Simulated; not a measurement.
**Geometry relaxation of La3Fe4Si8 (part 1 of 2)**

- system: La3Fe4Si8 (defect cell, 15 atoms in the cell)
- method: DFT, PBE, plane waves, PAW, Ueff = 2 eV on La f, no spin polarisation

The structure derives from a Materials Project entry. Figures and captions count atoms from 1; the log counts them from 0 in places.

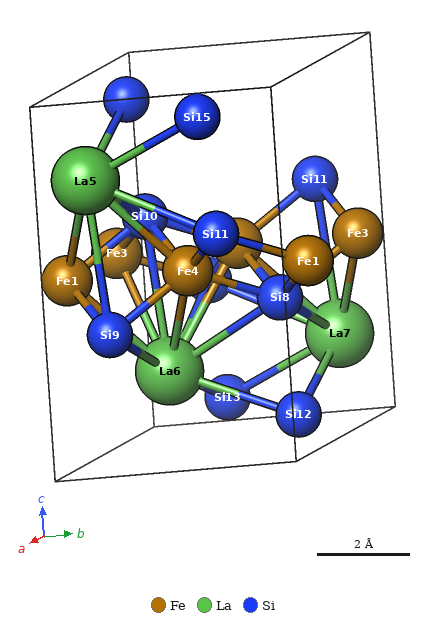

**Figure 1.** The starting structure (ball-and-stick view of the cell of the calculation, seen slightly off an axis; atoms are numbered from 1 in the order of the input). An atom can appear more than once, as a periodic image.

## Summary

| quantity | value |
| --- | --- |
| outcome | converged |
| electrons treated | 129 |
| free energy | −41764.0408 eV |
| Fermi energy | 10.493 eV |
| gap on the k-point mesh | none (metallic) |
| final volume | 289.72 Å³ |
| largest force (length of the vector) at the end | 0.033 eV/Å |
| hardware | 8 threads of Arm Neoverse V1, 24 GiB of memory available, shared host |
| wall time | 1.7 min (CPU time 13 min) |
| peak memory | 2.7 GiB |

## Notes

Settings chosen away from the usual ones: scf.occupations.method set to cold (from gaussian); scf.occupations.width set to 0.2 (from 0.05); hamiltonian.hubbard set to {"sites": [{"species": "La", "l": "f", "u_eff": 2.0}], "double_counting": "fll"}; basis.ecutwfc set to 700 eV (from 420). These settings are looser than, or depart from, a standard set-up, so the numbers are not reference values for this system. The run has no spin polarisation, so a magnetic state may lie lower.

## Input
```yaml
crystal:
  lattice:
    - [-4.1674547435, 0.0, 4.0540945072]
    - [-4.1674547435, 0.0, -4.0540945072]
    - [-2.0837273718, -8.5738629482, 0.0]
  atoms:
    - { symbol: Fe, position: [0.749976644, 0.999976644, 0.500093424] }
    - { symbol: Fe, position: [0.249976644, 0.499976644, 0.500093424] }
    - { symbol: Fe, position: [0.250023356, 2.3356e-05, 0.499906576] }
    - { symbol: Fe, position: [0.750023356, 0.500023356, 0.499906576] }
    - { symbol: La, position: [0.9289447094, 0.1789447094, 0.7842211624] }
    - { symbol: La, position: [0.5710552906, 0.3210552906, 0.2157788376] }
    - { symbol: La, position: [0.0710552906, 0.8210552906, 0.2157788376] }
    - { symbol: Si, position: [0.5296938717, 0.7796938717, 0.381224513] }
    - { symbol: Si, position: [0.0296938717, 0.2796938717, 0.381224513] }
    - { symbol: Si, position: [0.4703061283, 0.2203061283, 0.618775487] }
    - { symbol: Si, position: [0.9703061283, 0.7203061283, 0.618775487] }
    - { symbol: Si, position: [0.6060657498, 0.8560657498, 0.0757370009] }
    - { symbol: Si, position: [0.1060657498, 0.3560657498, 0.0757370009] }
    - { symbol: Si, position: [0.3939342502, 0.1439342502, 0.9242629991] }
    - { symbol: Si, position: [0.8939342502, 0.6439342502, 0.9242629991] }
basis:
  ecutwfc: "700 eV"
  xc_grid: 2
kpoints:
  mp_grid: { grid: [4, 4, 3], shift: [0.5, 0.5, 0.0] }
hamiltonian:
  xc: pbe
  hubbard: { sites: [{ species: La, l: f, u_eff: 2.0 }], double_counting: fll }
scf:
  occupations: { method: cold, width: 0.2 }
output:
  forces: true
  eigenvalues: true
relax:
  adjacent_minimum: "off"
  f_tol: 0.03
  max_steps: 40
```

Run as:
```bash
dft run input.yaml --threads 8 --pin off --max-ram 14336MiB --backend cpu --events-out ev --progress --plain --runs-dir out
```

## What the program printed
```
The last accepted step is kept in [file] (removed where the run ends without a failure and the disk answers)
Fe: projections on atomic orbitals take those of the free atom [Ne] 3s2 3p6 3d6 4s2, of charge +0.00 (hamiltonian.pseudopotentials.projection_atoms); the dataset's partial waves leave at most 1.1e-6 of an orbital's norm unspanned inside its sphere
La: projections on atomic orbitals take those of the free atom [Kr 4d10] 4f0 5s2 5p6 5d1 6s2, of charge +0.00 (hamiltonian.pseudopotentials.projection_atoms); the dataset's partial waves leave at most 1.9e-5 of an orbital's norm unspanned inside its sphere
Si: projections on atomic orbitals take those of the free atom [Ne] 3s2 3p2, of charge +0.00 (hamiltonian.pseudopotentials.projection_atoms); the dataset's partial waves leave at most 6.1e-8 of an orbital's norm unspanned inside its sphere
Engine: dft, aarch64-unknown-linux-gnu
Pseudopotentials: kind: paw
Pseudopotential: Fe, paw, valence charge 16, recommended cutoff 420 eV (normal), Fe.paw
Pseudopotential: La, paw, valence charge 11, recommended cutoff 420 eV (normal), La.paw
Pseudopotential: Si, paw, valence charge 4, recommended cutoff 420 eV (normal), Si.paw
Functional definition: PBE
  parameter kappa = 0.804
  parameter beta = 0.06672455060314922
  exchange = pbe_x(kappa = kappa, mu = beta*pi^2/3)
  correlation = pbe_c(beta = beta)
Crystal: 15 atoms, lattice volume = 289.715 Å³
Basis set: ecut = 700 eV, 12169 PW (Γ), exchange–correlation on 108×108×160 points (8 copies of the dense FFT grid, shifted against one another)
Bands: 80, of which v1, the nominal top of the filled ones, is band 65 counted from 1 (64 counted from 0)
Symmetry: 2 space group operations
Space group: Cm (ITA 8), of the structure as read, at distance tolerance 6.6e-5 Å
k-points: 16 of 48 (time reversal used)
Non-local potential: Fe, projectors of the file, l = 0: 3, l = 1: 2, l = 2: 3, l = 3: 1
Non-local potential: La, projectors of the file, l = 0: 3, l = 1: 2, l = 2: 2, l = 3: 3
Non-local potential: Si, projectors of the file, l = 0: 2, l = 1: 2, l = 2: 2
PAW form: soft (Blöchl's): semilocal exchange-correlation on the pseudo side does not see the compensation charge
PAW one-centre angular grid: Fe, 590 points (default); XC on 64 Gauss nodes
PAW one-centre angular grid: La, 590 points (default); XC on 64 Gauss nodes
PAW one-centre angular grid: Si, 110 points (default); XC on 64 Gauss nodes
Initial density: superposition of atomic densities (chi_scale 0.1, normalization cell, long waves of neutral atoms under a Hubbard term (reshape's long-wave potential 0.18 eV rms, cloud 3.39 Å wide))
Initial wavefunctions: pseudopotential atomic-orbital guess
Functional: x = pbe(κ = 0.804, μ = 0.2195149727645171), c = pbe(β = 0.06672455060314922)
SCF iter   1: F=—  HF=-41767.403388 eV  |F-HF|=—  |Δ(HF+E_count)|=         —  Δρ=6.97e-2  dr2=2.03e1  ethr=3.10e-3  ⟨swp⟩=7.7  Hψ=5753  notcnv=0
preconditioner: auto → Kerker (q_TF=auto, 2.384 Å⁻¹)  [metal: Δε(μ)=0.012 eV  Ē_g=7.408 eV  σ=0.200 eV  W_gap=0.04  n_scr=60 (ndim 8)  ℏωp=20.8 eV  f_vac=0.009  D(μ)=11.26/eV (n_scr^D=96)]
SCF iter   2: F=—  HF=-41768.043887 eV  |F-HF|=—  |Δ(HF+E_count)|=   6.40e-1  S|Δr|=    0.00e0  Δρ=1.12e-1  dr2=5.24e1  ethr=3.10e-3  ⟨swp⟩=4.5  Hψ=3050  notcnv=0  defer=99  recentre
SCF iter   3: F=—  HF=-41765.825017 eV  |F-HF|=—  |Δ(HF+E_count)|=    2.22e0  S|Δr|=    0.00e0  Δρ=5.53e-2  dr2=1.32e1  ethr=3.10e-3  ⟨swp⟩=4.2  Hψ=2633  notcnv=0  defer=97
SCF iter   4: F=—  HF=-41765.821495 eV  |F-HF|=—  |Δ(HF+E_count)|=   3.52e-3  S|Δr|=    0.00e0  Δρ=1.03e-1  dr2=3.70e1  ethr=3.10e-3  ⟨swp⟩=3.1  Hψ=2136  notcnv=0  defer=88  recentre
SCF iter   5: F=—  HF=-41764.912355 eV  |F-HF|=—  |Δ(HF+E_count)|=   9.09e-1  S|Δr|=    0.00e0  Δρ=2.19e-2  dr2=4.66e0  ethr=3.10e-3  ⟨swp⟩=3.0  Hψ=1768  notcnv=0  defer=91
SCF iter   6: F=—  HF=-41764.134364 eV  |F-HF|=—  |Δ(HF+E_count)|=   7.78e-1  S|Δr|=    0.00e0  Δρ=2.61e-2  dr2=2.46e0  ethr=3.10e-3  ⟨swp⟩=3.0  Hψ=2190  notcnv=0  defer=93
SCF iter   7: F=—  HF=-41764.051124 eV  |F-HF|=—  |Δ(HF+E_count)|=   8.32e-2  S|Δr|=    0.00e0  Δρ=1.19e-2  dr2=5.90e-1  ethr=1.91e-3  ⟨swp⟩=2.0  Hψ=1327  notcnv=0  defer=93
SCF iter   8: F=—  HF=-41763.981445 eV  |F-HF|=—  |Δ(HF+E_count)|=   6.97e-2  S|Δr|=    0.00e0  Δρ=5.66e-3  dr2=2.09e-1  ethr=4.58e-4  ⟨swp⟩=2.0  Hψ=1307  notcnv=0  defer=93
SCF iter   9: F=—  HF=-41763.970304 eV  |F-HF|=—  |Δ(HF+E_count)|=   1.11e-2  S|Δr|=    0.00e0  Δρ=7.60e-3  dr2=2.90e-1  ethr=1.62e-4  ⟨swp⟩=1.0  Hψ=1187  notcnv=0  defer=93
SCF iter  10: F=—  HF=-41763.964617 eV  |F-HF|=—  |Δ(HF+E_count)|=   5.69e-3  S|Δr|=    0.00e0  Δρ=4.28e-3  dr2=7.23e-2  ethr=1.62e-4  ⟨swp⟩=1.4  Hψ=1198  notcnv=0  defer=93
SCF iter  11: F=—  HF=-41763.965346 eV  |F-HF|=—  |Δ(HF+E_count)|=   7.29e-4  S|Δr|=    0.00e0  Δρ=2.07e-3  dr2=1.37e-2  ethr=5.60e-5  ⟨swp⟩=2.1  Hψ=1490  notcnv=0  defer=93
SCF iter  12: F=—  HF=-41763.967510 eV  |F-HF|=—  |Δ(HF+E_count)|=   2.16e-3  S|Δr|=    0.00e0  Δρ=1.99e-3  dr2=1.33e-2  ethr=1.06e-5  ⟨swp⟩=2.1  Hψ=1639  notcnv=0  defer=93
SCF iter  13: F=—  HF=-41763.968103 eV  |F-HF|=—  |Δ(HF+E_count)|=   5.93e-4  S|Δr|=    0.00e0  Δρ=1.62e-3  dr2=8.80e-3  ethr=1.03e-5  ⟨swp⟩=1.9  Hψ=1318  notcnv=0  defer=93
SCF iter  14: F=—  HF=-41763.968349 eV  |F-HF|=—  |Δ(HF+E_count)|=   2.46e-4  S|Δr|=    0.00e0  Δρ=6.70e-4  dr2=1.55e-3  ethr=6.82e-6  ⟨swp⟩=1.0  Hψ=1240  notcnv=0  defer=93
SCF iter  15: F=—  HF=-41763.968637 eV  |F-HF|=—  |Δ(HF+E_count)|=   2.89e-4  S|Δr|=    0.00e0  Δρ=3.68e-4  dr2=4.73e-4  ethr=1.20e-6  ⟨swp⟩=2.0  Hψ=1426  notcnv=0  defer=93
SCF iter  16: F=—  HF=-41763.968674 eV  |F-HF|=—  |Δ(HF+E_count)|=   3.68e-5  S|Δr|=    0.00e0  Δρ=3.28e-4  dr2=3.70e-4  ethr=3.67e-7  ⟨swp⟩=2.0  Hψ=1477  notcnv=0  defer=93
SCF iter  17: F=—  HF=-41763.968675 eV  |F-HF|=—  |Δ(HF+E_count)|=   9.84e-7  S|Δr|=    0.00e0  Δρ=1.04e-4  dr2=3.73e-5  ethr=2.87e-7  ⟨swp⟩=1.0  Hψ=1187  notcnv=0  defer=93
SCF iter  18: F=-41763.968676 eV  HF=-41763.968679 eV  |F-HF|=2.69e-6  |Δ(HF+E_count)|=   3.76e-6  S|Δr|=    0.00e0  Δρ=3.11e-5  dr2=3.60e-6  ethr=1.74e-8  ⟨swp⟩=19.9  Hψ=6645  notcnv=0
SCF 1 converged in 18 iterations: F = -41763.968676 eV  dr2 = 3.60e-6
  greatest PAW one-centre occupation: 1.000 electrons in one spin orbital (limit 2), on the Fe atom at site 3 (counted from 0), in its partial waves of l = 0
relax step   1: F+E_penalty+E_count = -41763.96867630 eV  Δ(F+E_penalty+E_count) = +0.000e0 eV  max|allowed force component| = 3.637e-1 eV/Å  Δτ_max = 0.0000 Å  (18 SCF iters, dr2 threshold 2.25e-5 eV, accepted)
Initial density: handed on by an earlier stage of this run
Initial wavefunctions: those handed on with the density
iter 1 solved again at ethr=2.39e-4 eV; its pass at ethr=3.10e-3 eV (dr2=3.08e-1 eV) is discarded
SCF iter   1: F=—  HF=-41764.044247 eV  |F-HF|=—  |Δ(HF+E_count)|=         —  Δρ=7.60e-3  dr2=3.08e-1  ethr=2.39e-4  ⟨swp⟩=1.0  Hψ=4153  notcnv=0  defer=99
preconditioner: auto → LDOS  [metal: Δε(μ)=0.030 eV  Ē_g=7.353 eV  σ=0.200 eV  W_gap=0.10  n_scr=60 (ndim 8)  ℏωp=20.8 eV  f_vac=0.023  D(μ)=10.44/eV (n_scr^D=84)  β→1.0]
SCF iter   2: F=—  HF=-41764.152586 eV  |F-HF|=—  |Δ(HF+E_count)|=   1.08e-1  S|Δr|=    0.00e0  Δρ=3.58e-2  dr2=4.09e0  ethr=2.39e-4  ⟨swp⟩=2.1  Hψ=2299  notcnv=0  defer=99  recentre
SCF iter   3: F=—  HF=-41764.032868 eV  |F-HF|=—  |Δ(HF+E_count)|=   1.20e-1  S|Δr|=    0.00e0  Δρ=8.46e-3  dr2=3.32e-1  ethr=2.39e-4  ⟨swp⟩=2.1  Hψ=2299  notcnv=0  defer=99
SCF iter   4: F=—  HF=-41764.021629 eV  |F-HF|=—  |Δ(HF+E_count)|=   1.12e-2  S|Δr|=    0.00e0  Δρ=3.04e-3  dr2=5.83e-2  ethr=2.39e-4  ⟨swp⟩=1.7  Hψ=1227  notcnv=0  defer=99
SCF iter   5: F=—  HF=-41764.011299 eV  |F-HF|=—  |Δ(HF+E_count)|=   1.03e-2  S|Δr|=    0.00e0  Δρ=1.28e-3  dr2=6.24e-3  ethr=4.52e-5  ⟨swp⟩=2.1  Hψ=1595  notcnv=0  defer=99
SCF iter   6: F=—  HF=-41764.010083 eV  |F-HF|=—  |Δ(HF+E_count)|=   1.22e-3  S|Δr|=    0.00e0  Δρ=7.53e-4  dr2=1.31e-3  ethr=4.84e-6  ⟨swp⟩=2.0  Hψ=1808  notcnv=0  defer=99
SCF iter   7: F=—  HF=-41764.010104 eV  |F-HF|=—  |Δ(HF+E_count)|=   2.04e-5  S|Δr|=    0.00e0  Δρ=9.11e-4  dr2=2.45e-3  ethr=1.01e-6  ⟨swp⟩=2.0  Hψ=1542  notcnv=0  defer=99
SCF iter   8: F=—  HF=-41764.010032 eV  |F-HF|=—  |Δ(HF+E_count)|=   7.17e-5  S|Δr|=    0.00e0  Δρ=4.58e-4  dr2=5.79e-4  ethr=1.01e-6  ⟨swp⟩=1.0  Hψ=1200  notcnv=0  defer=99
SCF iter   9: F=—  HF=-41764.010010 eV  |F-HF|=—  |Δ(HF+E_count)|=   2.23e-5  S|Δr|=    0.00e0  Δρ=2.54e-4  dr2=2.02e-4  ethr=4.49e-7  ⟨swp⟩=1.1  Hψ=1182  notcnv=0  defer=99
SCF iter  10: F=—  HF=-41764.010018 eV  |F-HF|=—  |Δ(HF+E_count)|=   8.66e-6  S|Δr|=    0.00e0  Δρ=3.15e-4  dr2=3.39e-4  ethr=1.57e-7  ⟨swp⟩=1.8  Hψ=1217  notcnv=0  defer=99
SCF iter  11: F=—  HF=-41764.010011 eV  |F-HF|=—  |Δ(HF+E_count)|=   7.16e-6  S|Δr|=    0.00e0  Δρ=1.67e-4  dr2=9.74e-5  ethr=1.57e-7  ⟨swp⟩=1.0  Hψ=1181  notcnv=0  defer=99
SCF iter  12: F=-41764.010005 eV  HF=-41764.010008 eV  |F-HF|=3.54e-6  |Δ(HF+E_count)|=   2.90e-6  S|Δr|=    0.00e0  Δρ=3.95e-5  dr2=4.33e-6  ethr=6.41e-9  ⟨swp⟩=15.6  Hψ=6413  notcnv=0
SCF 2 converged in 12 iterations: F = -41764.010005 eV  dr2 = 4.33e-6
relax step   2: F+E_penalty+E_count = -41764.01000465 eV  Δ(F+E_penalty+E_count) = -4.133e-2 eV  max|allowed force component| = 3.226e-1 eV/Å  Δτ_max = 0.0759 Å  (12 SCF iters, dr2 threshold 8.27e-6 eV, accepted)
SCF iter   1: F=—  HF=-41764.048380 eV  |F-HF|=—  |Δ(HF+E_count)|=         —  Δρ=4.26e-3  dr2=9.24e-2  ethr=4.36e-4  ⟨swp⟩=3.3  Hψ=2472  notcnv=0  defer=104
preconditioner: auto → LDOS  [metal: Δε(μ)=0.039 eV  Ē_g=7.347 eV  σ=0.200 eV  W_gap=0.13  n_scr=60 (ndim 8)  ℏωp=20.8 eV  f_vac=0.023  D(μ)=10.02/eV (n_scr^D=80)  β→1.0]
SCF iter   2: F=—  HF=-41764.079244 eV  |F-HF|=—  |Δ(HF+E_count)|=   3.09e-2  S|Δr|=    0.00e0  Δρ=1.92e-2  dr2=1.17e0  ethr=7.17e-5  ⟨swp⟩=2.0  Hψ=2583  notcnv=0  defer=104  recentre
SCF iter   3: F=—  HF=-41764.045100 eV  |F-HF|=—  |Δ(HF+E_count)|=   3.41e-2  S|Δr|=    0.00e0  Δρ=5.32e-3  dr2=1.23e-1  ethr=7.17e-5  ⟨swp⟩=2.0  Hψ=2191  notcnv=0  defer=104
SCF iter   4: F=—  HF=-41764.039940 eV  |F-HF|=—  |Δ(HF+E_count)|=   5.16e-3  S|Δr|=    0.00e0  Δρ=1.76e-3  dr2=1.51e-2  ethr=7.17e-5  ⟨swp⟩=1.0  Hψ=1176  notcnv=0  defer=104
SCF iter   5: F=—  HF=-41764.037675 eV  |F-HF|=—  |Δ(HF+E_count)|=   2.26e-3  S|Δr|=    0.00e0  Δρ=7.07e-4  dr2=1.57e-3  ethr=1.17e-5  ⟨swp⟩=2.0  Hψ=1632  notcnv=0  defer=104
SCF iter   6: F=—  HF=-41764.037269 eV  |F-HF|=—  |Δ(HF+E_count)|=   4.06e-4  S|Δr|=    0.00e0  Δρ=5.94e-4  dr2=1.01e-3  ethr=1.21e-6  ⟨swp⟩=2.4  Hψ=1759  notcnv=0  defer=104
SCF iter   7: F=—  HF=-41764.037209 eV  |F-HF|=—  |Δ(HF+E_count)|=   6.03e-5  S|Δr|=    0.00e0  Δρ=2.59e-4  dr2=1.21e-4  ethr=7.80e-7  ⟨swp⟩=2.4  Hψ=1770  notcnv=0  defer=104
SCF iter   8: F=—  HF=-41764.037208 eV  |F-HF|=—  |Δ(HF+E_count)|=   6.16e-7  S|Δr|=    0.00e0  Δρ=2.34e-4  dr2=1.50e-4  ethr=9.37e-8  ⟨swp⟩=2.1  Hψ=1468  notcnv=0  defer=104
SCF iter   9: F=—  HF=-41764.037205 eV  |F-HF|=—  |Δ(HF+E_count)|=   2.94e-6  S|Δr|=    0.00e0  Δρ=1.06e-4  dr2=3.82e-5  ethr=9.37e-8  ⟨swp⟩=2.0  Hψ=1266  notcnv=0  defer=104
SCF iter  10: F=—  HF=-41764.037208 eV  |F-HF|=—  |Δ(HF+E_count)|=   2.41e-6  S|Δr|=    0.00e0  Δρ=1.62e-4  dr2=9.57e-5  ethr=2.96e-8  ⟨swp⟩=1.0  Hψ=1176  notcnv=0  defer=104  recentre
SCF iter  11: F=—  HF=-41764.037205 eV  |F-HF|=—  |Δ(HF+E_count)|=   2.48e-6  S|Δr|=    0.00e0  Δρ=8.34e-5  dr2=2.04e-5  ethr=2.96e-8  ⟨swp⟩=2.0  Hψ=1413  notcnv=0  defer=104
SCF iter  12: F=-41764.037203 eV  HF=-41764.037204 eV  |F-HF|=9.28e-7  |Δ(HF+E_count)|=   6.57e-7  S|Δr|=    0.00e0  Δρ=2.14e-5  dr2=1.11e-6  ethr=5.04e-9  ⟨swp⟩=13.8  Hψ=5423  notcnv=0
SCF 3 converged in 12 iterations: F = -41764.037203 eV  dr2 = 1.11e-6
relax step   3: F+E_penalty+E_count = -41764.03720347 eV  Δ(F+E_penalty+E_count) = -2.720e-2 eV  max|allowed force component| = 1.027e-1 eV/Å  Δτ_max = 0.0329 Å  (12 SCF iters, dr2 threshold 6.50e-6 eV, accepted)
SCF iter   1: F=—  HF=-41764.043099 eV  |F-HF|=—  |Δ(HF+E_count)|=         —  Δρ=2.12e-3  dr2=1.80e-2  ethr=3.25e-4  ⟨swp⟩=2.0  Hψ=2168  notcnv=0  defer=104
preconditioner: auto → LDOS  [metal: Δε(μ)=0.041 eV  Ē_g=7.340 eV  σ=0.200 eV  W_gap=0.13  n_scr=60 (ndim 8)  ℏωp=20.8 eV  f_vac=0.022  D(μ)=9.96/eV (n_scr^D=80)  β→1.0]
SCF iter   2: F=—  HF=-41764.047513 eV  |F-HF|=—  |Δ(HF+E_count)|=   4.41e-3  S|Δr|=    0.00e0  Δρ=7.10e-3  dr2=1.56e-1  ethr=1.40e-5  ⟨swp⟩=2.0  Hψ=2542  notcnv=0  defer=104
SCF iter   3: F=—  HF=-41764.046595 eV  |F-HF|=—  |Δ(HF+E_count)|=   9.18e-4  S|Δr|=    0.00e0  Δρ=7.04e-3  dr2=1.68e-1  ethr=1.40e-5  ⟨swp⟩=2.0  Hψ=2300  notcnv=0  defer=104
SCF iter   4: F=—  HF=-41764.044429 eV  |F-HF|=—  |Δ(HF+E_count)|=   2.17e-3  S|Δr|=    0.00e0  Δρ=5.33e-3  dr2=9.72e-2  ethr=1.40e-5  ⟨swp⟩=1.0  Hψ=1176  notcnv=0  defer=104
SCF iter   5: F=—  HF=-41764.041265 eV  |F-HF|=—  |Δ(HF+E_count)|=   3.16e-3  S|Δr|=    0.00e0  Δρ=1.25e-3  dr2=5.42e-3  ethr=1.40e-5  ⟨swp⟩=2.0  Hψ=1412  notcnv=0  defer=104
SCF iter   6: F=—  HF=-41764.041101 eV  |F-HF|=—  |Δ(HF+E_count)|=   1.64e-4  S|Δr|=    0.00e0  Δρ=4.63e-4  dr2=6.56e-4  ethr=4.20e-6  ⟨swp⟩=1.1  Hψ=1178  notcnv=0  defer=104
SCF iter   7: F=—  HF=-41764.040796 eV  |F-HF|=—  |Δ(HF+E_count)|=   3.05e-4  S|Δr|=    0.00e0  Δρ=1.47e-4  dr2=3.71e-5  ethr=5.08e-7  ⟨swp⟩=1.4  Hψ=1252  notcnv=0  defer=104
SCF iter   8: F=—  HF=-41764.040799 eV  |F-HF|=—  |Δ(HF+E_count)|=   2.80e-6  S|Δr|=    0.00e0  Δρ=1.23e-4  dr2=4.58e-5  ethr=2.88e-8  ⟨swp⟩=2.8  Hψ=2051  notcnv=0  defer=104
SCF iter   9: F=—  HF=-41764.040797 eV  |F-HF|=—  |Δ(HF+E_count)|=   1.28e-6  S|Δr|=    0.00e0  Δρ=3.13e-5  dr2=1.62e-6  ethr=2.88e-8  ⟨swp⟩=1.1  Hψ=1178  notcnv=0  defer=104
SCF iter  10: F=—  HF=-41764.040798 eV  |F-HF|=—  |Δ(HF+E_count)|=   6.34e-7  S|Δr|=    0.00e0  Δρ=4.76e-5  dr2=7.91e-6  ethr=8.30e-10  ⟨swp⟩=14.4  Hψ=6064  notcnv=0
SCF iter  11: F=-41764.040798 eV  HF=-41764.040798 eV  |F-HF|=1.95e-7  |Δ(HF+E_count)|=   3.03e-7  S|Δr|=    0.00e0  Δρ=8.10e-6  dr2=2.16e-7  ethr=8.30e-10  ⟨swp⟩=3.8  Hψ=4693  notcnv=0
SCF 4 converged in 11 iterations: F = -41764.040798 eV  dr2 = 2.16e-7
relax step   4: F+E_penalty+E_count = -41764.04079753 eV  Δ(F+E_penalty+E_count) = -3.594e-3 eV  max|allowed force component| = 5.152e-2 eV/Å  Δτ_max = 0.0203 Å  (11 SCF iters, dr2 threshold 1.07e-6 eV, accepted)
```
